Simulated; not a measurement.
# Phonon dispersion of MgO

Periclase (MgO) in the cubic space group Fm3̄m, a = 4.160 Å. The phonons were computed with LDA from force constants that density-functional perturbation theory gave on 4 × 4 × 4 wavevectors (a plane-wave cutoff of 1143 eV and 12 × 12 × 12 k-points). The density of states beside it is slightly smoothed.

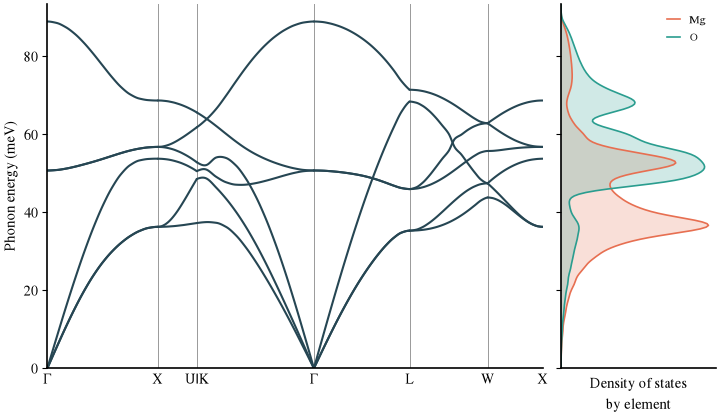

Six branches are drawn, three for each of the two atoms of the primitive cell. The highest frequency on these lines is 88.9 meV, at Γ. In the lowest 30 % of the frequency range Mg has 67 % of the density of states, in the highest quarter O has 78 %. The density of states peaks near 52.7 meV; half of all modes lie below 51.0 meV. The slopes of the acoustic branches next to Γ give speeds of sound towards X of 6.4 km/s for the two transverse waves and 9.5 km/s for the longitudinal one. With these modes the heat capacity at 300 K is 73 % of the Dulong–Petit value. The zero-point energy comes to 75 meV per atom. The LO–TO splitting is included. It puts the highest mode at Γ, approached from X, at 88.9 meV; without it all modes there would lie at 50.7 meV or below.

| point | frequencies (meV) |
| --- | --- |
| Γ | 0.0 (3×), 50.7 (2×), 88.9 |
| X | 36.3 (2×), 53.8, 56.8 (2×), 68.7 |
| U, K | 37.3, 48.6, 50.6, 52.9, 61.8, 65.6 |
| L | 35.3 (2×), 46.0 (2×), 68.4, 71.5 |
| W | 43.8, 47.4 (2×), 55.7, 62.9 (2×) |

Run time: 4.3 min on 4 threads of Arm Neoverse V1, shared host (DFPT phonons, LDA, MgO, 2 atoms, k-mesh 12×12×12, cutoff 1142.9 eV, q-mesh 4×4×4).
